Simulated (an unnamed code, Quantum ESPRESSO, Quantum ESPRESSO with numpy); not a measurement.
# Quantum ESPRESSO and the unnamed code on the carriers of TlCl, part 3 of 4

How far can the band-edge numbers of TlCl be trusted? Compute them twice, with different programs.

Quantum ESPRESSO 7.5 and the unnamed code; DFT LDA, scalar-relativistic, plane waves, PseudoDojo norm-conserving pseudopotentials.

So far. Step 4 (Effective masses, Quantum ESPRESSO): The refined gap is 1.730 eV, within a few meV of the value on the ground-state mesh. Spin–orbit coupling is left out, and with these heavy atoms it can move the edges and change the masses. Step 5 (Transport from the interpolated bands, Quantum ESPRESSO): The thermal density-of-states mass of electrons, 0.75 mₑ, agrees with 0.74 mₑ from the curvature and the valley count.

### Step 6. Deformation potentials, Quantum ESPRESSO

Levels of different cells share no zero. Differences between bands need none; single edges are taken against the potential at the nuclei.

This step gave:

```
bulk modulus                            : 29.6 GPa
conduction volume potential             : -0.037 eV, from the electrostatic potential at the nuclei
valence volume potential                : -4.366 eV, from the electrostatic potential at the nuclei
C11                                     : 66.8 GPa
C12                                     : 10.8 GPa
C44                                     : 2.8 GPa
Ξu of the L valleys                     : 3.938 eV, Herring-Vogt Xi_u of that conduction valley
effective acoustic potentials           : 2.98 eV, electrons, as the scattering model takes them: the volume part, with a shear part where a uniaxial potential or b and d were obtained; below cubic symmetry the r.m.s. over the strain directions that were run, each counted once
volume deformation potential of the gap : 4.329 eV, dE_gap/dlnV
pressure coefficient of the gap         : -146.4 meV/GPa
```

Central differences at +-0.01; hydro per unit volume strain; trig: xy = yz = xz; mean over a degenerate set; potential at the nuclei: smooth potential under a Gaussian of 0.2 Å, mean over atoms; neither reference gives absolute potentials. Deformation, by row:

```tsv
strain	band	point	kx (Å⁻¹)	ky (Å⁻¹)	kz (Å⁻¹)	dE/d(strain), from the electrostatic potential at the nuclei (eV)	the same from the deepest semicore band (eV)	lowest branch less the mean (eV)	highest branch less the mean (eV)
hydro	conduction	L	0.507	-0.507	0.507	-0.037	-	-	-
hydro	valence	L	0.507	-0.507	0.507	-4.366	-	-	-
zz	conduction	L	0.507	-0.507	0.507	-0.034	-	-	-
zz	valence	L	0.507	-0.507	0.507	-4.369	-	-	-
trig	conduction	L	0.507	-0.507	0.507	-2.636	-	-	-
trig	conduction	L	-0.507	-0.507	-0.507	7.865	-	-	-
trig	valence	L	0.507	-0.507	0.507	-1.436	-	-	-
trig	valence	L	-0.507	-0.507	-0.507	4.303	-	-	-
```

One per cent more volume, by uniform scaling, moves the gap of 1.73 eV by +43 meV.

### Step 7. Zone-centre phonons and dielectric response, Quantum ESPRESSO

The response to fields and displacements at Γ gives ε∞, the Born charges and the optical modes.

This step: DFT LDA, scalar-relativistic, plane waves, PseudoDojo norm-conserving pseudopotentials (Quantum ESPRESSO 7.5).

ph.in reads:

```
phonons
 &inputph
    prefix='x',
    outdir='./tmp',
    fildyn='g.dyn',
    tr2_ph=1.0d-16,
    epsil=.true.,
 /
0.000000000 0.000000000 0.000000000
```

scf.in reads:

```
 &control
    calculation='scf',
    prefix='x',
    outdir='./tmp',
    pseudo_dir='./pseudo',
    tprnfor=.true.,
    tstress=.true.,
 /
 &system
    ibrav=0,
    nat=2,
    ntyp=2,
    ecutwfc=62.0,
    occupations='fixed',
    nbnd=12,
 /
 &electrons
    conv_thr=1.0d-12,
    mixing_beta=0.7,
    electron_maxstep=100,
 /
ATOMIC_SPECIES
 Tl    204.3800  Tl.upf
 Cl     35.4500  Cl.upf
CELL_PARAMETERS angstrom
     0.000000000    3.096905610    3.096905610
     3.096905610    0.000000000    3.096905610
     3.096905610    3.096905610    0.000000000
ATOMIC_POSITIONS crystal
 Tl     0.000000000   0.000000000   0.000000000
 Cl     0.500000000   0.500000000   0.500000000
K_POINTS automatic
 6 6 6 0 0 0
```

Command:

```
$ OMP_NUM_THREADS=1 mpirun -n 4 ph.x -nk 4 -in ph.in > ph.out
```

Log:

```text
[banner, memory and clock lines left out]
Program PHONON v.7.5

     ./tmp/x.save/

     IMPORTANT: XC functional enforced from input :
     Exchange-correlation= PW
                           (   1   4   0   0   0   0   0)
     Any further DFT definition will be discarded
     Please, verify this is what you really want

     G-vector sticks info

     Reading collected, re-writing distributed wavefunctions in ./tmp/

     Number and degeneracy of irreps per q-point
       N         xq(1)         xq(2)         xq(3)   N irreps
       1   0.000000000   0.000000000   0.000000000       2
        3   3

     Calculation of q =    0.0000000   0.0000000   0.0000000

     phonons

     bravais-lattice index     =            0
     lattice parameter (alat)  =       8.2764  a.u.
     unit-cell volume          =     400.8764 (a.u.)^3
     number of atoms/cell      =            2
     number of atomic types    =            2
     kinetic-energy cut-off    =      62.0000  Ry
     charge density cut-off    =     248.0000  Ry
     convergence threshold     =      1.0E-16
     beta                      =       0.7000
     number of iterations used =            4
     Exchange-correlation= PW
                           (   1   4   0   0   0   0   0)

     celldm(1)=    8.27641  celldm(2)=    0.00000  celldm(3)=    0.00000
     celldm(4)=    0.00000  celldm(5)=    0.00000  celldm(6)=    0.00000

     crystal axes: (cart. coord. in units of alat)
               a(1) = (  0.0000  0.7071  0.7071 )
               a(2) = (  0.7071  0.0000  0.7071 )
               a(3) = (  0.7071  0.7071  0.0000 )

     reciprocal axes: (cart. coord. in units 2 pi/alat)
               b(1) = ( -0.7071  0.7071  0.7071 )
               b(2) = (  0.7071 -0.7071  0.7071 )
               b(3) = (  0.7071  0.7071 -0.7071 )

     Atoms inside the unit cell:

     Cartesian axes

     site n.  atom      mass           positions (alat units)
        1  Tl    204.3800   tau(    1) = (    0.00000    0.00000    0.00000  )
        2  Cl     35.4500   tau(    2) = (    0.70711    0.70711    0.70711  )

     Computing dynamical matrix for
                    q = (   0.0000000   0.0000000   0.0000000 )

     49 Sym.Ops. (with q -> -q+G )

     G cutoff =  430.3042  (  26469 G-vectors)     FFT grid: ( 45, 45, 45)
     number of k points=    16
                       cart. coord. in units 2pi/alat
        k(    1) = (   0.0000000   0.0000000   0.0000000), wk =   0.0092593
        k(    2) = (   0.1178511   0.1178511  -0.1178511), wk =   0.0740741
        k(    3) = (   0.2357023   0.2357023  -0.2357023), wk =   0.0740741
        k(    4) = (  -0.3535534  -0.3535534   0.3535534), wk =   0.0370370
        k(    5) = (   0.2357023   0.0000000  -0.0000000), wk =   0.0555556
        k(    6) = (   0.3535534   0.1178511  -0.1178511), wk =   0.2222222
        k(    7) = (  -0.2357023  -0.4714045   0.4714045), wk =   0.2222222
        k(    8) = (  -0.1178511  -0.3535534   0.3535534), wk =   0.2222222
        k(    9) = (   0.0000000  -0.2357023   0.2357023), wk =   0.1111111
        k(   10) = (   0.4714045   0.0000000  -0.0000000), wk =   0.0555556
        k(   11) = (  -0.1178511  -0.5892557   0.5892557), wk =   0.2222222
        k(   12) = (  -0.0000000  -0.4714045   0.4714045), wk =   0.1111111
        k(   13) = (  -0.7071068   0.0000000   0.0000000), wk =   0.0277778
        k(   14) = (  -0.2357023  -0.4714045   0.7071068), wk =   0.2222222
        k(   15) = (  -0.1178511  -0.3535534   0.5892557), wk =   0.2222222
        k(   16) = (  -0.7071068   0.2357023   0.0000000), wk =   0.1111111

     PseudoPot. # 1 for Tl read from file:
     ./pseudo/Tl.upf
     Pseudo is Norm-conserving + core correction, Zval = 13.0
     Using radial grid of 1936 points,  6 beta functions with:
                l(1) =   0
                l(2) =   0
                l(3) =   1
                l(4) =   1
                l(5) =   2
                l(6) =   2

     PseudoPot. # 2 for Cl read from file:
     ./pseudo/Cl.upf
     Pseudo is Norm-conserving + core correction, Zval =  7.0
     Using radial grid of 1016 points,  6 beta functions with:
                l(1) =   0
                l(2) =   0
                l(3) =   1
                l(4) =   1
                l(5) =   2
                l(6) =   2

     Mode symmetry, O_h (m-3m)  point group:

     Electric field:
     Dielectric constant
     Born effective charges as d Force / d E

     Atomic displacements:
     There are    2 irreducible representations

     Representation     1      3 modes -  To be done

     Representation     2      3 modes -  To be done

     Alpha used in Ewald sum =   2.4000

     Electric Fields Calculation

      thresh= 1.000E-02 alpha_mix =  0.700 |ddv_scf|^2 =  3.600E-07

      thresh= 6.000E-05 alpha_mix =  0.700 |ddv_scf|^2 =  2.562E-07

      thresh= 5.061E-05 alpha_mix =  0.700 |ddv_scf|^2 =  2.514E-09

      thresh= 5.014E-06 alpha_mix =  0.700 |ddv_scf|^2 =  4.850E-11

      thresh= 6.965E-07 alpha_mix =  0.700 |ddv_scf|^2 =  5.146E-13

      thresh= 7.173E-08 alpha_mix =  0.700 |ddv_scf|^2 =  2.833E-15

      thresh= 5.323E-09 alpha_mix =  0.700 |ddv_scf|^2 =  1.635E-17

     End of electric fields calculation

          Dielectric constant in cartesian axis

          (       5.282857616      -0.000000000      -0.000000000 )
          (      -0.000000000       5.282857616      -0.000000000 )
          (      -0.000000000      -0.000000000       5.282857616 )

          Effective charges (d Force / dE) in cartesian axis without acoustic sum rule applied (asr)

           atom    1  Tl    Mean Z*:        1.89578
      Ex  (        1.89578       -0.00000       -0.00000 )
      Ey  (       -0.00000        1.89578       -0.00000 )
      Ez  (       -0.00000       -0.00000        1.89578 )
           atom    2  Cl    Mean Z*:       -1.90979
      Ex  (       -1.90979       -0.00000        0.00000 )
      Ey  (       -0.00000       -1.90979        0.00000 )
      Ez  (        0.00000        0.00000       -1.90979 )

          Effective charges Sum: Mean:       -0.01400
             -0.01400       -0.00000       -0.00000
             -0.00000       -0.01400       -0.00000
             -0.00000       -0.00000       -0.01400

          Effective charges (d Force / dE) in cartesian axis with asr applied:
           atom    1  Tl    Mean Z*:        1.90279
      E*x (        1.90279       -0.00000       -0.00000 )
      E*y (       -0.00000        1.90279       -0.00000 )
      E*z (       -0.00000       -0.00000        1.90279 )
           atom    2  Cl    Mean Z*:       -1.90279
      E*x (       -1.90279        0.00000        0.00000 )
      E*y (        0.00000       -1.90279        0.00000 )
      E*z (        0.00000        0.00000       -1.90279 )

     Representation #   1 modes #   1   2   3

     Self-consistent Calculation

      thresh= 1.000E-02 alpha_mix =  0.700 |ddv_scf|^2 =  2.537E-07

      thresh= 5.037E-05 alpha_mix =  0.700 |ddv_scf|^2 =  7.711E-08

      thresh= 2.777E-05 alpha_mix =  0.700 |ddv_scf|^2 =  3.429E-09

      thresh= 5.856E-06 alpha_mix =  0.700 |ddv_scf|^2 =  7.539E-11

      thresh= 8.683E-07 alpha_mix =  0.700 |ddv_scf|^2 =  8.116E-13

      thresh= 9.009E-08 alpha_mix =  0.700 |ddv_scf|^2 =  2.357E-15

      thresh= 4.854E-09 alpha_mix =  0.700 |ddv_scf|^2 =  7.138E-17

     End of self-consistent calculation

     Convergence has been achieved

     Representation #   2 modes #   4   5   6

     Self-consistent Calculation

      thresh= 1.000E-02 alpha_mix =  0.700 |ddv_scf|^2 =  1.829E-06

      thresh= 1.352E-04 alpha_mix =  0.700 |ddv_scf|^2 =  1.583E-06

      thresh= 1.258E-04 alpha_mix =  0.700 |ddv_scf|^2 =  8.756E-10

      thresh= 2.959E-06 alpha_mix =  0.700 |ddv_scf|^2 =  5.686E-11

      thresh= 7.541E-07 alpha_mix =  0.700 |ddv_scf|^2 =  1.897E-12

      thresh= 1.377E-07 alpha_mix =  0.700 |ddv_scf|^2 =  9.018E-15

      thresh= 9.496E-09 alpha_mix =  0.700 |ddv_scf|^2 =  1.522E-16

      thresh= 1.234E-09 alpha_mix =  0.700 |ddv_scf|^2 =  6.249E-19

     End of self-consistent calculation

     Convergence has been achieved

     Number of q in the star =    1
     List of q in the star:
          1   0.000000000   0.000000000   0.000000000

          Dielectric constant in cartesian axis

          (       5.282857616      -0.000000000      -0.000000000 )
          (      -0.000000000       5.282857616      -0.000000000 )
          (      -0.000000000      -0.000000000       5.282857616 )

          Effective charges (d Force / dE) in cartesian axis without acoustic sum rule applied (asr)

           atom    1  Tl    Mean Z*:        1.89578
      Ex  (        1.89578       -0.00000       -0.00000 )
      Ey  (       -0.00000        1.89578       -0.00000 )
      Ez  (       -0.00000       -0.00000        1.89578 )
           atom    2  Cl    Mean Z*:       -1.90979
      Ex  (       -1.90979       -0.00000        0.00000 )
      Ey  (       -0.00000       -1.90979        0.00000 )
      Ez  (        0.00000        0.00000       -1.90979 )

          Effective charges Sum: Mean:       -0.01400
             -0.01400       -0.00000       -0.00000
             -0.00000       -0.01400       -0.00000
             -0.00000       -0.00000       -0.01400

          Effective charges (d Force / dE) in cartesian axis with asr applied:
           atom    1  Tl    Mean Z*:        1.90279
      E*x (        1.90279       -0.00000       -0.00000 )
      E*y (       -0.00000        1.90279       -0.00000 )
      E*z (       -0.00000       -0.00000        1.90279 )
           atom    2  Cl    Mean Z*:       -1.90279
      E*x (       -1.90279        0.00000        0.00000 )
      E*y (        0.00000       -1.90279        0.00000 )
      E*z (        0.00000        0.00000       -1.90279 )

     Diagonalizing the dynamical matrix

     q = (    0.000000000   0.000000000   0.000000000 )

 **************************************************************************
     freq (    1) =       0.110389 [THz] =       3.682178 [cm-1]
     freq (    2) =       0.110389 [THz] =       3.682178 [cm-1]
     freq (    3) =       0.110389 [THz] =       3.682178 [cm-1]
     freq (    4) =       2.706661 [THz] =      90.284486 [cm-1]
     freq (    5) =       2.706661 [THz] =      90.284486 [cm-1]
     freq (    6) =       2.706661 [THz] =      90.284486 [cm-1]
 **************************************************************************

     Mode symmetry, O_h (m-3m)  point group:

     freq (   1-   3) =          3.7  [cm-1]   --> T_1u G_15  G_4- I
     freq (   4-   6) =         90.3  [cm-1]   --> T_1u G_15  G_4- I
```

Numbers from this step:

* Γ frequencies: 3.68, 3.68, 3.68, 90.28, 90.28, 90.28 cm⁻¹ (negative: imaginary), no sum rule, no LO-TO term
* Γ symmetry: T_1u G_15 G_4- I, T_1u G_15 G_4- I, T_1u G_15 G_4- I, T_1u G_15 G_4- I, T_1u G_15 G_4- I, T_1u G_15 G_4- I

ε∞:

```
5.28 0.00 0.00
0.00 5.28 0.00
0.00 0.00 5.28
```

Born charge (rows field, columns displacement), before the sum rule (e), principal values of the symmetric part by kind of site:

```tsv
atom	atoms with these values	low	middle	high	mean
Tl1	1	1.90	1.90	1.90	1.90
Cl2	1	-1.91	-1.91	-1.91	-1.91
```

In full for Cl2:

```
-1.91  0.00  0.00
 0.00 -1.91  0.00
 0.00  0.00 -1.91
```

Normalised displacements of the dynamical-matrix file; no sum rule. Modes at Γ, with each element's share of the kinetic energy:

```tsv
mode	frequency (cm⁻¹)	symmetry	Tl %	Cl %
1	3.7	T_1u G_15 G_4- I	85	15
2	3.7	T_1u G_15 G_4- I	85	15
3	3.7	T_1u G_15 G_4- I	85	15
4	90.3	T_1u G_15 G_4- I	15	85
5	90.3	T_1u G_15 G_4- I	15	85
6	90.3	T_1u G_15 G_4- I	15	85
```

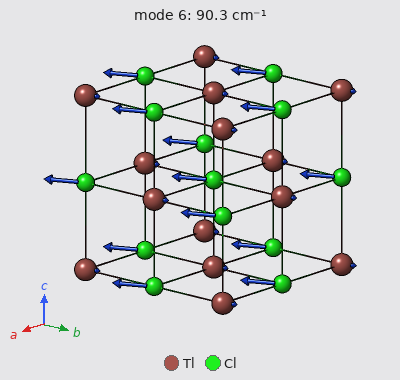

Displacement patterns of mode 6 at Γ; arrows are exaggerated. Some periodic images of atoms are drawn too.

### Step 8. Modes, infrared intensities and the static constant, Quantum ESPRESSO

The dynamical matrix is diagonalised with the sum rule, and the modes' dipoles give the ionic part of the static constant.

dynmat.in reads:

```
 &input
    fildyn='g.dyn',
    asr='simple',
    fileig='dynmat.eig',
    lperm=.true.,
 /
```

Command:

```
$ dynmat.x -in dynmat.in > dynmat.out
```

Log:

```text
[banner, memory and clock lines left out]
Program DYNMAT v.7.5

     Reading Dynamical Matrix from file g.dyn
     ...Force constants read
     ...epsilon and Z* read
     A direction for q was not specified:TO-LO splitting will be absent

     Polarizability (A^3 units)
     multiply by 0.411926 for Clausius-Mossotti correction
        20.245927   -0.000000   -0.000000
        -0.000000   20.245927   -0.000000
        -0.000000   -0.000000   20.245927

     IR activities are in (D/A)^2/amu units

# mode   [cm-1]    [THz]      IR
    1     -0.00   -0.0000    0.0000
    2     -0.00   -0.0000    0.0000
    3     -0.00   -0.0000    0.0000
    4     90.06    2.6999    2.7650
    5     90.06    2.6999    2.7650
    6     90.06    2.6999    2.7650

Electronic dielectric permittivity tensor (relative, adimensional)
         5.282858   -0.000000   -0.000000
        -0.000000    5.282858   -0.000000
        -0.000000   -0.000000    5.282858

 ... with zone-center polar mode contributions
        17.522496    0.000000    0.000000
         0.000000   17.522496    0.000000
         0.000000    0.000000   17.522496
```

This step gave:

| Property | Result |
| --- | --- |
| frequencies | 0, 0, 0, 90.06, 90.06, 90.06 cm⁻¹ |

Unit eigenvectors of the mass-weighted matrix after the sum rule; no LO-TO term. Modes at Γ, with each element's share of the kinetic energy:

```tsv
mode	frequency (cm⁻¹)	symmetry	Tl %	Cl %
1	0.0	T_1u G_15 G_4- I	85	15
2	0.0	T_1u G_15 G_4- I	85	15
3	0.0	T_1u G_15 G_4- I	85	15
4	90.1	T_1u G_15 G_4- I	15	85
5	90.1	T_1u G_15 G_4- I	15	85
6	90.1	T_1u G_15 G_4- I	15	85
```

Each mode apart, no LO-TO term. Infrared lines, with heights relative to the strongest:

```tsv
position (cm⁻¹)	lines merged	label	IR intensity, relative
90	3	T_1u G_15 G_4- I	100
```

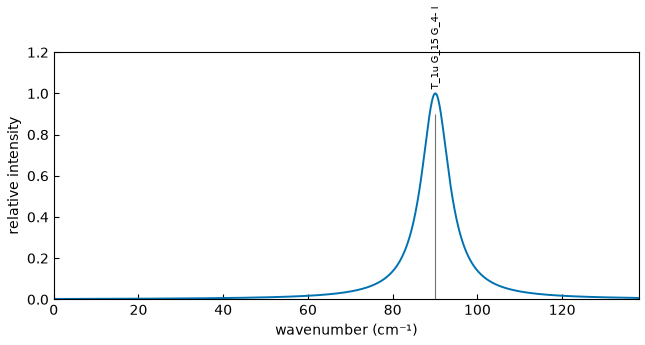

The infrared spectrum, broadened with Lorentzians of width 8 cm⁻¹; bars mark the lines.

ε₀ (ions relaxed, fixed cell):

```
17.52  0.00  0.00
 0.00 17.52  0.00
 0.00  0.00 17.52
```

### Step 9. Bands over the whole zone, the unnamed code

This step: DFT LDA, scalar-relativistic, plane waves, PseudoDojo norm-conserving pseudopotentials (unnamed code).

input.yaml reads:

```yaml
crystal:
  lattice:
    - [0.0, 3.09690561, 3.09690561]
    - [3.09690561, 0.0, 3.09690561]
    - [3.09690561, 3.09690561, 0.0]
  atoms:
    - { symbol: Tl, position: [0.0, 0.0, 0.0] }
    - { symbol: Cl, position: [0.5, 0.5, 0.5] }
kpoints:
  mp_grid: { grid: [8, 8, 8] }
  band_path:
    path:
      - [[0.0, 0.0, 0.0], [0.5, 0.0, 0.5], [0.625, 0.25, 0.625]]
      - [[0.375, 0.375, 0.75], [0.0, 0.0, 0.0], [0.5, 0.5, 0.5], [0.5, 0.25, 0.75], [0.5, 0.0, 0.5]]
    npoints: 8
hamiltonian:
  xc: lda
  pseudopotentials: { kind: nc, accuracy: standard }
scf:
  occupations: { method: gaussian, width: 0.01 }
  n_extra_bands: 8
output:
  eigenvalues: true
  boltztrap: { nscf_kmesh: [18, 18, 18] }
basis:
  ecutwfc: 843.55
checkpoint:
  read: start.run
  write: ck
  compress: false
  write_wavefunctions: false
  write_every: 100000
```

Command:

```
$ dft run input.yaml --threads 4 --pin off --max-ram 9216MiB --backend cpu --events-out ev --progress --plain --runs-dir out
```

Log:

```text
Warning: basis.ecutwfc = 843.55 eV is below the records' recommended 843.552974 eV, and the density's cutoff is lower with it unless basis.ecutrho_ratio is high enough to keep the records' density cutoff: compare with a run at a higher cutoff
scf.n_extra_bands = 8 over 10 filled bands (N_el = 20.0): the run solves 18 bands
Engine: dft, aarch64-unknown-linux-gnu
Pseudopotentials: kind: nc
[...]
--- Band table (eV; the first three rows and the last of 29) ---
  k-point 0: bands = [... 6 lower, 0.6568, 2.6667, 2.6667, 2.6667, 12.1062, 12.1062, 12.1062, 13.5421, ... 4 higher]
  k-point 1: bands = [... 6 lower, 0.3333, 2.7013, 2.7013, 3.0710, 10.7124, 11.4411, 11.4411, 13.4309, ... 4 higher]
  k-point 2: bands = [... 6 lower, -0.2129, 2.7890, 2.7890, 3.8601, 8.9125, 10.4340, 10.4340, 13.3813, ... 4 higher]
  k-point 28: bands = [... 6 lower, 0.3113, 1.5959, 1.5959, 3.9271, 9.1500, 9.8994, 9.8994, 14.6730, ... 4 higher]
[key lines of the parts left out:]
SCF converged after 2 iterations
Free energy (F): -2099.075057 eV
Fermi energy:    5.986519 eV
```

Elapsed: 4.4 s, on 4 threads; peak memory 0.49 GiB; 17 s of CPU time.

This step gave:

```
free energy                         : -2099.0751 eV
energy per atom                     : -1049.5375 eV
direct gap on the ground-state mesh : 1.730 eV
```

The electronic bands at the labelled points (eV, zero at the Fermi level of the run; v1 is the highest filled band, c1 the lowest empty one):

```tsv
point	v4	v3	v2	v1	c1	c2	c3	c4
Γ	-5.33	-3.32	-3.32	-3.32	6.12	6.12	6.12	7.56
X	-4.87	-4.82	-3.90	-3.90	4.00	4.91	5.38	5.38
U	-5.81	-4.60	-3.59	-2.60	3.15	3.90	4.53	6.94
jump to K	-5.81	-4.60	-3.59	-2.60	3.15	3.90	4.53	6.94
Γ	-5.33	-3.32	-3.32	-3.32	6.12	6.12	6.12	7.56
L	-6.75	-3.06	-3.06	-0.86	0.86	3.46	3.46	8.30
W	-5.67	-4.39	-4.39	-2.06	3.16	3.91	3.91	8.69
X	-4.87	-4.82	-3.90	-3.90	4.00	4.91	5.38	5.38
```

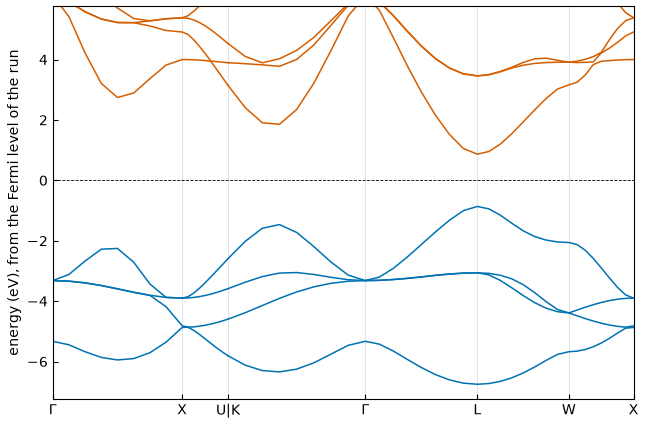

Electronic bands along the path; lines of filled and empty bands in two colours.

The path shows a direct gap of 1.73 eV (valence top at L, conduction bottom at L).

(Part 3 of 4 ends here.)

[Launcher and loader lines and one remark on files are left out of these logs.]

[Logs are printed without paths, hosts, clocks, repeated set-up lines and the standing remarks that a program may print on its own settings, such as how far it seeks lower states.]

[Hosts, paths, dates, database ids (printed as entryN), source tags and the programs' standing remarks are cut or masked in the printed files.]
